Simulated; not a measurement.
**Run report: SnO2, geometry relaxation (part 1 of 2)**

The run: geometry relaxation of SnO2 (I4/m, 12 atoms in the cell). Method and program: DFT LDA, scalar-relativistic, plane waves, PAW, no spin polarisation.

The structure derives from a Materials Project entry.

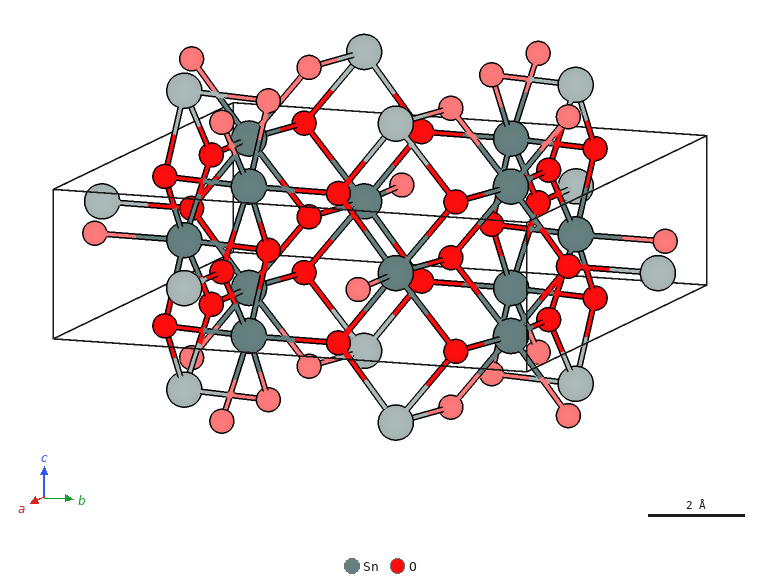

The input geometry (ball-and-stick view of the cell 2 times as large as that of the calculation, set on its symmetry axes, seen slightly off an axis; neighbours outside the cell are drawn fainter). An atom can appear more than once, as a periodic image. Near neighbours in the periodic cell (some may lie outside the picture): Sn has 6 O at 2.03 to 2.10 Å; O has 3 Sn at 2.03 to 2.10 Å.

Input file
```yaml
crystal:
  lattice:
    - [-5.2941726212, 5.2941726212, 1.5884819088]
    - [5.2941726212, -5.2941726212, 1.5884819088]
    - [5.2941726212, 5.2941726212, -1.5884819088]
  atoms:
    - { symbol: Sn, position: [0.3498952386, 0.1664666734, 0.516361912] }
    - { symbol: Sn, position: [0.8335333266, 0.3498952386, 0.1834285652] }
    - { symbol: Sn, position: [0.1664666734, 0.6501047614, 0.8165714348] }
    - { symbol: Sn, position: [0.6501047614, 0.8335333266, 0.483638088] }
    - { symbol: O, position: [0.1596616797, 0.4584734439, 0.6181351236] }
    - { symbol: O, position: [0.5415265561, 0.1596616797, 0.7011882357] }
    - { symbol: O, position: [0.4584734439, 0.8403383203, 0.2988117643] }
    - { symbol: O, position: [0.8403383203, 0.5415265561, 0.3818648764] }
    - { symbol: O, position: [0.8437099306, 0.7908855845, 0.6345955151] }
    - { symbol: O, position: [0.2091144155, 0.8437099306, 0.0528243461] }
    - { symbol: O, position: [0.1562900694, 0.2091144155, 0.3654044849] }
    - { symbol: O, position: [0.7908855845, 0.1562900694, 0.9471756539] }
basis:
  ecutwfc: 420
kpoints:
  mp_grid: { grid: [10, 10, 10] }
hamiltonian:
  xc: lda
scf:
  occupations: { method: gaussian, width: 0.02 }
output:
  forces: true
  stress: true
  eigenvalues: true
relax:
  adjacent_minimum: "off"
  f_tol: 0.005
  max_steps: 80
  cell: { stress_tol: 0.05 }
```

Machine: 2 threads of Arm Neoverse V2, 24 GiB of memory available, shared host.

Launched with:
```bash
dft run input.yaml --threads 2 --pin off --max-ram 5120MiB --backend cpu --events-out ev --progress --plain --runs-dir out
```

Log
```
basis.fft_grid_basis auto: the FFT boxes are laid along the combinations [[1, 1, 0], [0, 1, 0], [0, 0, 1]] of the cell's own vectors, 3.177, 7.654 and 7.654 Å long. The dense box has 24×54×54 points. Along the cell's own vectors, as sized, it would have 54×54×54, 2.25 times as many. Of the 8 symmetry operations that the crystal satisfies within crystal.symmetry.tolerance (time reversal apart; of a slab, those that keep its plane) the dense box along the cell's own vectors carries 8, and the one as laid loses 6 of those. basis.fft_grid_basis: typed keeps the cell's own vectors: state it where this run's energies or levels are differenced outside the engine with another run's, or held beside a run that keeps those vectors.
Engine: dft, aarch64-unknown-linux-gnu
Pseudopotentials: kind: paw
Pseudopotential: Sn, paw, valence charge 14, recommended cutoff 420 eV (normal), Sn.paw
Pseudopotential: O, paw, valence charge 6, recommended cutoff 420 eV (normal), O.paw
Functional definition: SPW92
  exchange = slater_x
  correlation = pw_c
Crystal: 12 atoms, lattice volume = 178.090 Å³
Basis set: ecut = 420 eV, 3461 PW (Γ), FFT grids on a1+a2, a2, a3
Bands: 64, of which v1, the nominal top of the filled ones, is band 52 counted from 1 (51 counted from 0)
Symmetry: 8 space group operations
Space group: I4/m (ITA 87), of the structure as read, at distance tolerance 5.6e-5 Å
k-points: 144 of 1000
Non-local potential: Sn, projectors of the file, l = 0: 2, l = 1: 2, l = 2: 2, l = 3: 2
Non-local potential: O, projectors of the file, l = 0: 2, l = 1: 2, l = 2: 1
PAW form: soft (Blöchl's): semilocal exchange-correlation on the pseudo side does not see the compensation charge
PAW frozen core: Sn, regenerated for the run's functional, and the local potential with it (the file was generated under x = pbe(κ = 0.804, μ = 0.2195149727645171), c = pbe(β = 0.06672455060314922))
PAW frozen core: O, regenerated for the run's functional, and the local potential with it (the file was generated under x = pbe(κ = 0.804, μ = 0.2195149727645171), c = pbe(β = 0.06672455060314922))
PAW one-centre angular grid: Sn, 590 points (default); XC on 64 Gauss nodes
PAW one-centre angular grid: O, 110 points (default); XC on 64 Gauss nodes
Initial density: superposition of atomic densities (neutral atoms: chi_scale 0, normalization atom), corrected by the library's trained network
Initial wavefunctions: pseudopotential atomic-orbital guess
Functional: x = slater, c = lda
SCF iter   1: F=—  HF=-27959.549993 eV  |F-HF|=—  |Δ(HF+E_count)|=         —  Δρ=1.71e-2  dr2=4.52e-1  ethr=1.77e-3  ⟨swp⟩=7.6  Hψ=43172  notcnv=0  defer=129
preconditioner: auto → Resta (q_TF=auto, 2.494 Å⁻¹)  ε∞=3.2  [insulator: Δε(μ)=1.877 eV  Ē_g=19.047 eV  σ=0.020 eV  W_gap=1.00  n_scr=48 (ndim 8)  ℏωp=28.4 eV  f_vac=0.214  D(μ)=0.00/eV (n_scr^D=0)  ε∞_Penn≈3.2  vacuum switching on, ρ_ref=2.6e-2 e/Å³]
SCF iter   2: F=—  HF=-27959.423159 eV  |F-HF|=—  |Δ(HF+E_count)|=   1.27e-1  Δρ=4.89e-3  dr2=1.61e-2  ethr=4.35e-4  ⟨swp⟩=2.0  Hψ=14400  notcnv=0  defer=952
SCF iter   3: F=—  HF=-27959.418041 eV  |F-HF|=—  |Δ(HF+E_count)|=   5.12e-3  Δρ=1.94e-3  dr2=3.91e-3  ethr=1.55e-5  ⟨swp⟩=2.3  Hψ=16629  notcnv=0  defer=952
SCF iter   4: F=—  HF=-27959.416801 eV  |F-HF|=—  |Δ(HF+E_count)|=   1.24e-3  Δρ=4.24e-4  dr2=2.08e-4  ethr=3.76e-6  ⟨swp⟩=3.0  Hψ=16547  notcnv=0  defer=952
SCF iter   5: F=—  HF=-27959.416784 eV  |F-HF|=—  |Δ(HF+E_count)|=   1.71e-5  Δρ=2.44e-4  dr2=8.68e-5  ethr=2.00e-7  ⟨swp⟩=2.1  Hψ=12273  notcnv=0  defer=952
SCF iter   6: F=—  HF=-27959.416924 eV  |F-HF|=—  |Δ(HF+E_count)|=   1.40e-4  Δρ=5.18e-5  dr2=3.94e-6  ethr=8.34e-8  ⟨swp⟩=2.0  Hψ=11527  notcnv=0  defer=952
SCF iter   7: F=-27959.416924 eV  HF=-27959.416924 eV  |F-HF|=3.02e-8  |Δ(HF+E_count)|=   3.17e-7  Δρ=9.10e-6  dr2=7.56e-8  ethr=9.62e-11  ⟨swp⟩=15.1  Hψ=60010  notcnv=0
SCF 1 converged in 7 iterations: F = -27959.416924 eV  dr2 = 7.56e-8
  greatest PAW one-centre occupation: 0.997 electrons in one spin orbital (limit 2), on the Sn atom at site 3 (counted from 0), in its partial waves of l = 2
relax step   1: F+E_penalty+E_count = -27959.41692408 eV  Δ(F+E_penalty+E_count) = +0.000e0 eV  max|allowed force component| = 3.922e-2 eV/Å  Δτ_max = 0.0000 Å  P = -0.286 GPa  Ω = 178.090 Å³  (7 SCF iters, dr2 threshold 1.00e-7 eV, accepted)
Crystal: 12 atoms, lattice volume = 177.675 Å³
Initial density: handed on by an earlier stage of this run
Initial wavefunctions: those handed on with the density
iter 1 solved again at ethr=3.97e-7 eV; its pass at ethr=3.10e-3 eV (dr2=4.13e-4 eV) is discarded
SCF iter   1: F=—  HF=-27959.419996 eV  |F-HF|=—  |Δ(HF+E_count)|=         —  Δρ=6.63e-4  dr2=4.07e-4  ethr=3.97e-7  ⟨swp⟩=3.9  Hψ=39312  notcnv=0  defer=2
preconditioner: auto → Resta (q_TF=auto, 2.495 Å⁻¹)  ε∞=3.2  [insulator: Δε(μ)=2.055 eV  Ē_g=19.114 eV  σ=0.020 eV  W_gap=1.00  n_scr=48 (ndim 8)  ℏωp=28.4 eV  f_vac=0.209  D(μ)=0.00/eV (n_scr^D=0)  ε∞_Penn≈3.2]
SCF iter   2: F=—  HF=-27959.419850 eV  |F-HF|=—  |Δ(HF+E_count)|=   1.45e-4  Δρ=2.68e-4  dr2=5.80e-5  ethr=3.92e-7  ⟨swp⟩=2.2  Hψ=15954  notcnv=0
SCF iter   3: F=—  HF=-27959.419985 eV  |F-HF|=—  |Δ(HF+E_count)|=   1.35e-4  Δρ=8.71e-5  dr2=1.01e-5  ethr=5.58e-8  ⟨swp⟩=2.6  Hψ=16433  notcnv=0
SCF iter   4: F=—  HF=-27959.419984 eV  |F-HF|=—  |Δ(HF+E_count)|=   1.67e-6  Δρ=3.07e-5  dr2=1.80e-6  ethr=9.68e-9  ⟨swp⟩=2.0  Hψ=12789  notcnv=0
SCF iter   5: F=—  HF=-27959.419984 eV  |F-HF|=—  |Δ(HF+E_count)|=   1.23e-7  Δρ=1.50e-5  dr2=3.83e-7  ethr=1.73e-9  ⟨swp⟩=2.0  Hψ=12646  notcnv=0
SCF iter   6: F=-27959.419984 eV  HF=-27959.419984 eV  |F-HF|=9.02e-9  |Δ(HF+E_count)|=   4.27e-8  Δρ=4.51e-6  dr2=4.55e-8  ethr=2.25e-10  ⟨swp⟩=10.9  Hψ=45502  notcnv=0
SCF 2 converged in 6 iterations: F = -27959.419984 eV  dr2 = 4.55e-8
  greatest PAW one-centre occupation: 0.998 electrons in one spin orbital (limit 2), on the Sn atom at site 3 (counted from 0), in its partial waves of l = 2
relax step   2: F+E_penalty+E_count = -27959.41998355 eV  Δ(F+E_penalty+E_count) = -3.059e-3 eV  max|allowed force component| = 3.148e-2 eV/Å  Δτ_max = 0.0035 Å  P = +0.020 GPa  Ω = 177.675 Å³  energy of the carried Pulay correction = +2.381e-3 eV  (6 SCF iters, dr2 threshold 2.34e-7 eV, accepted)
Crystal: 12 atoms, lattice volume = 177.680 Å³
iter 1 solved again at ethr=2.74e-7 eV; its pass at ethr=3.10e-3 eV (dr2=2.85e-4 eV) is discarded
SCF iter   1: F=—  HF=-27959.420157 eV  |F-HF|=—  |Δ(HF+E_count)|=         —  Δρ=5.80e-4  dr2=2.78e-4  ethr=2.74e-7  ⟨swp⟩=3.0  Hψ=32657  notcnv=0
preconditioner: auto → Resta (q_TF=auto, 2.495 Å⁻¹)  ε∞=3.2  [insulator: Δε(μ)=2.054 eV  Ē_g=19.114 eV  σ=0.020 eV  W_gap=1.00  n_scr=48 (ndim 8)  ℏωp=28.4 eV  f_vac=0.209  D(μ)=0.00/eV (n_scr^D=0)  ε∞_Penn≈3.2]
SCF iter   2: F=—  HF=-27959.420057 eV  |F-HF|=—  |Δ(HF+E_count)|=   1.00e-4  Δρ=2.46e-4  dr2=4.41e-5  ethr=2.68e-7  ⟨swp⟩=2.0  Hψ=12096  notcnv=0
SCF iter   3: F=—  HF=-27959.420195 eV  |F-HF|=—  |Δ(HF+E_count)|=   1.39e-4  Δρ=5.79e-5  dr2=5.54e-6  ethr=4.24e-8  ⟨swp⟩=2.0  Hψ=13306  notcnv=0
SCF iter   4: F=—  HF=-27959.420195 eV  |F-HF|=—  |Δ(HF+E_count)|=   3.76e-7  Δρ=3.55e-5  dr2=1.84e-6  ethr=5.33e-9  ⟨swp⟩=3.0  Hψ=18629  notcnv=0
SCF iter   5: F=—  HF=-27959.420195 eV  |F-HF|=—  |Δ(HF+E_count)|=   2.97e-7  Δρ=9.17e-6  dr2=1.75e-7  ethr=1.77e-9  ⟨swp⟩=2.0  Hψ=12690  notcnv=0
SCF iter   6: F=-27959.420195 eV  HF=-27959.420195 eV  |F-HF|=3.77e-9  |Δ(HF+E_count)|=   2.03e-8  Δρ=2.16e-6  dr2=1.14e-8  ethr=5.95e-11  ⟨swp⟩=10.8  Hψ=48293  notcnv=0
SCF 3 converged in 6 iterations: F = -27959.420195 eV  dr2 = 1.14e-8
relax step   3: F+E_penalty+E_count = -27959.42019458 eV  Δ(F+E_penalty+E_count) = -2.110e-4 eV  max|allowed force component| = 2.735e-2 eV/Å  Δτ_max = 0.0034 Å  P = +0.082 GPa  Ω = 177.680 Å³  energy of the carried Pulay correction = +2.355e-3 eV  (6 SCF iters, dr2 threshold 6.19e-8 eV, accepted)
Crystal: 12 atoms, lattice volume = 177.722 Å³
iter 1 solved again at ethr=1.50e-7 eV; its pass at ethr=3.10e-3 eV (dr2=1.56e-4 eV) is discarded
SCF iter   1: F=—  HF=-27959.419973 eV  |F-HF|=—  |Δ(HF+E_count)|=         —  Δρ=4.17e-4  dr2=1.52e-4  ethr=1.50e-7  ⟨swp⟩=2.9  Hψ=32307  notcnv=0
preconditioner: auto → Resta (q_TF=auto, 2.495 Å⁻¹)  ε∞=3.2  [insulator: Δε(μ)=2.051 eV  Ē_g=19.112 eV  σ=0.020 eV  W_gap=1.00  n_scr=48 (ndim 8)  ℏωp=28.4 eV  f_vac=0.209  D(μ)=0.00/eV (n_scr^D=0)  ε∞_Penn≈3.2]
SCF iter   2: F=—  HF=-27959.419917 eV  |F-HF|=—  |Δ(HF+E_count)|=   5.65e-5  Δρ=1.69e-4  dr2=2.13e-5  ethr=1.46e-7  ⟨swp⟩=2.0  Hψ=12096  notcnv=0
SCF iter   3: F=—  HF=-27959.420063 eV  |F-HF|=—  |Δ(HF+E_count)|=   1.46e-4  Δρ=3.48e-5  dr2=1.66e-6  ethr=2.05e-8  ⟨swp⟩=2.0  Hψ=13707  notcnv=0
SCF iter   4: F=—  HF=-27959.420063 eV  |F-HF|=—  |Δ(HF+E_count)|=   1.48e-7  Δρ=2.18e-5  dr2=7.38e-7  ethr=1.60e-9  ⟨swp⟩=2.8  Hψ=18964  notcnv=0
SCF iter   5: F=—  HF=-27959.420063 eV  |F-HF|=—  |Δ(HF+E_count)|=   9.08e-8  Δρ=5.92e-6  dr2=6.23e-8  ethr=7.09e-10  ⟨swp⟩=2.0  Hψ=12452  notcnv=0
SCF iter   6: F=-27959.420063 eV  HF=-27959.420063 eV  |F-HF|=2.09e-9  |Δ(HF+E_count)|=   1.78e-9  Δρ=1.29e-6  dr2=3.96e-9  ethr=4.50e-11  ⟨swp⟩=10.3  Hψ=42438  notcnv=0
SCF 4 converged in 6 iterations: F = -27959.420063 eV  dr2 = 3.96e-9
relax step   4: F+E_penalty+E_count = -27959.42006335 eV  Δ(F+E_penalty+E_count) = +1.312e-4 eV  max|allowed force component| = 7.952e-3 eV/Å  Δτ_max = 0.0026 Å  P = +0.048 GPa  Ω = 177.722 Å³  energy of the carried Pulay correction = +2.109e-3 eV  (6 SCF iters, dr2 threshold 4.68e-8 eV, accepted)
Crystal: 12 atoms, lattice volume = 177.809 Å³
iter 1 solved again at ethr=2.30e-8 eV; its pass at ethr=3.10e-3 eV (dr2=2.39e-5 eV) is discarded
SCF iter   1: F=—  HF=-27959.419419 eV  |F-HF|=—  |Δ(HF+E_count)|=         —  Δρ=1.40e-4  dr2=2.55e-5  ethr=2.30e-8  ⟨swp⟩=3.0  Hψ=36955  notcnv=0
preconditioner: auto → Resta (q_TF=auto, 2.495 Å⁻¹)  ε∞=3.2  [insulator: Δε(μ)=2.047 eV  Ē_g=19.107 eV  σ=0.020 eV  W_gap=1.00  n_scr=48 (ndim 8)  ℏωp=28.4 eV  f_vac=0.209  D(μ)=0.00/eV (n_scr^D=0)  ε∞_Penn≈3.2]
SCF iter   2: F=—  HF=-27959.419419 eV  |F-HF|=—  |Δ(HF+E_count)|=   6.25e-8  Δρ=4.60e-5  dr2=2.39e-6  ethr=2.30e-8  ⟨swp⟩=2.0  Hψ=16497  notcnv=0
SCF iter   3: F=—  HF=-27959.419569 eV  |F-HF|=—  |Δ(HF+E_count)|=   1.51e-4  Δρ=1.72e-5  dr2=4.71e-7  ethr=2.30e-9  ⟨swp⟩=2.2  Hψ=16572  notcnv=0
SCF iter   4: F=—  HF=-27959.419569 eV  |F-HF|=—  |Δ(HF+E_count)|=   5.95e-8  Δρ=5.30e-6  dr2=6.33e-8  ethr=4.53e-10  ⟨swp⟩=3.0  Hψ=16777  notcnv=0
SCF iter   5: F=—  HF=-27959.419569 eV  |F-HF|=—  |Δ(HF+E_count)|=   8.33e-9  Δρ=2.24e-6  dr2=1.05e-8  ethr=6.08e-11  ⟨swp⟩=2.0  Hψ=12506  notcnv=0
SCF iter   6: F=—  HF=-27959.419569 eV  |F-HF|=—  |Δ(HF+E_count)|=   3.17e-9  Δρ=1.75e-6  dr2=5.40e-9  ethr=3.80e-12  ⟨swp⟩=9.3  Hψ=41198  notcnv=0
SCF iter   7: F=-27959.419569 eV  HF=-27959.419569 eV  |F-HF|=8.95e-10  |Δ(HF+E_count)|=  5.78e-10  Δρ=3.21e-7  dr2=4.65e-10  ethr=3.80e-12  ⟨swp⟩=5.0  Hψ=30319  notcnv=0
SCF 5 converged in 7 iterations: F = -27959.419569 eV  dr2 = 4.65e-10
relax step   5: F+E_penalty+E_count = -27959.41956944 eV  Δ(F+E_penalty+E_count) = +4.939e-4 eV  max|allowed force component| = 5.628e-3 eV/Å  Δτ_max = 0.0006 Å  P = -0.040 GPa  Ω = 177.809 Å³  energy of the carried Pulay correction = +1.609e-3 eV  (7 SCF iters, dr2 threshold 3.95e-9 eV, accepted)
Crystal: 12 atoms, lattice volume = 177.768 Å³
iter 1 solved again at ethr=3.30e-9 eV; its pass at ethr=3.10e-3 eV (dr2=3.43e-6 eV) is discarded
SCF iter   1: F=—  HF=-27959.419819 eV  |F-HF|=—  |Δ(HF+E_count)|=         —  Δρ=5.51e-5  dr2=3.87e-6  ethr=3.30e-9  ⟨swp⟩=3.0  Hψ=34154  notcnv=0
preconditioner: auto → Resta (q_TF=auto, 2.495 Å⁻¹)  ε∞=3.2  [insulator: Δε(μ)=2.050 eV  Ē_g=19.110 eV  σ=0.020 eV  W_gap=1.00  n_scr=48 (ndim 8)  ℏωp=28.4 eV  f_vac=0.209  D(μ)=0.00/eV (n_scr^D=0)  ε∞_Penn≈3.2]
SCF iter   2: F=—  HF=-27959.419818 eV  |F-HF|=—  |Δ(HF+E_count)|=   1.09e-6  Δρ=2.08e-5  dr2=5.06e-7  ethr=3.30e-9  ⟨swp⟩=2.0  Hψ=12704  notcnv=0
SCF iter   3: F=—  HF=-27959.419818 eV  |F-HF|=—  |Δ(HF+E_count)|=   1.17e-7  Δρ=9.07e-6  dr2=1.27e-7  ethr=4.86e-10  ⟨swp⟩=2.9  Hψ=16852  notcnv=0
SCF iter   4: F=—  HF=-27959.419818 eV  |F-HF|=—  |Δ(HF+E_count)|=   3.39e-8  Δρ=1.87e-6  dr2=7.50e-9  ethr=1.22e-10  ⟨swp⟩=2.0  Hψ=12442  notcnv=0
SCF iter   5: F=—  HF=-27959.419818 eV  |F-HF|=—  |Δ(HF+E_count)|=  2.58e-10  Δρ=1.11e-6  dr2=2.22e-9  ethr=1.90e-12  ⟨swp⟩=8.9  Hψ=43400  notcnv=0
SCF iter   6: F=-27959.419818 eV  HF=-27959.419818 eV  |F-HF|=1.64e-10  |Δ(HF+E_count)|=  2.04e-10  Δρ=5.15e-7  dr2=5.86e-10  ethr=1.90e-12  ⟨swp⟩=5.0  Hψ=31276  notcnv=0
SCF 6 converged in 6 iterations: F = -27959.419818 eV  dr2 = 5.86e-10
  greatest PAW one-centre occupation: 0.998 electrons in one spin orbital (limit 2), on the Sn atom at site 2 (counted from 0), in its partial waves of l = 2
relax step   6: F+E_penalty+E_count = -27959.41981810 eV  Δ(F+E_penalty+E_count) = -2.487e-4 eV  max|allowed force component| = 3.904e-4 eV/Å  Δτ_max = 0.0004 Å  P = +0.001 GPa  Ω = 177.768 Å³  energy of the carried Pulay correction = +1.848e-3 eV  (6 SCF iters, dr2 threshold 1.98e-9 eV, accepted)
Initial wavefunctions: pseudopotential atomic-orbital guess (no wavefunctions were taken with the density)
iter 1 solved again at ethr=1.41e-7 eV; its pass at ethr=3.10e-3 eV (dr2=1.47e-4 eV) is discarded
SCF iter   1: F=—  HF=-27959.417806 eV  |F-HF|=—  |Δ(HF+E_count)|=         —  Δρ=1.94e-5  dr2=1.30e-7  ethr=1.41e-7  ⟨swp⟩=4.7  Hψ=71212  notcnv=0
preconditioner: auto → Resta (q_TF=auto, 2.495 Å⁻¹)  ε∞=3.2  [insulator: Δε(μ)=2.049 eV  Ē_g=19.110 eV  σ=0.020 eV  W_gap=1.00  n_scr=48 (ndim 8)  ℏωp=28.4 eV  f_vac=0.209  D(μ)=0.00/eV (n_scr^D=0)  ε∞_Penn≈3.2]
SCF iter   2: F=—  HF=-27959.417965 eV  |F-HF|=—  |Δ(HF+E_count)|=   1.59e-4  Δρ=9.85e-6  dr2=6.69e-8  ethr=1.25e-10  ⟨swp⟩=4.2  Hψ=23529  notcnv=0
SCF iter   3: F=—  HF=-27959.417965 eV  |F-HF|=—  |Δ(HF+E_count)|=   8.44e-9  Δρ=5.26e-6  dr2=7.87e-9  ethr=6.43e-11  ⟨swp⟩=2.0  Hψ=12092  notcnv=0
SCF iter   4: F=—  HF=-27959.417965 eV  |F-HF|=—  |Δ(HF+E_count)|=   1.66e-9  Δρ=1.27e-6  dr2=1.96e-9  ethr=7.57e-12  ⟨swp⟩=2.0  Hψ=12566  notcnv=0
SCF iter   5: F=—  HF=-27959.417965 eV  |F-HF|=—  |Δ(HF+E_count)|=  3.97e-10  Δρ=4.80e-7  dr2=3.56e-10  ethr=1.89e-12  ⟨swp⟩=2.0  Hψ=12238  notcnv=0
SCF iter   6: F=-27959.417965 eV  HF=-27959.417965 eV  |F-HF|=2.18e-11  |Δ(HF+E_count)|=  9.09e-11  Δρ=7.27e-8  dr2=1.51e-11  ethr=1.00e-12  ⟨swp⟩=6.9  Hψ=36473  notcnv=0
SCF 7 converged in 6 iterations: F = -27959.417965 eV  dr2 = 1.51e-11
relax step   7: F+E_penalty+E_count = -27959.41796525 eV  Δ(F+E_penalty+E_count) = +1.853e-3 eV  max|allowed force component| = 3.670e-4 eV/Å  Δτ_max = 0.0000 Å  P = -0.014 GPa  Ω = 177.768 Å³  stress off target by 2.85e-2 GPa  SCF on the basis re-selected at this cell (its energy is not comparable with the rows above)  (6 SCF iters)
```

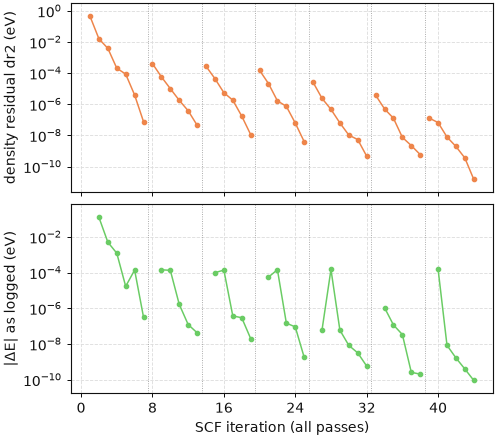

Convergence of the self-consistent field: density residual dr2 and size of the energy change against the SCF iteration. The dotted lines part the SCF passes of the relaxation: geometry steps, rejected trials and re-solves on a re-selected basis. The 7 passes take 6 to 7 iterations each, 44 in all.

The LDA cell relaxation behind this (12 atoms in its input) took 5.9 min (wall time) on 2 threads of Arm Neoverse V2. The machine was shared, so the time is rough. The program was a development build.
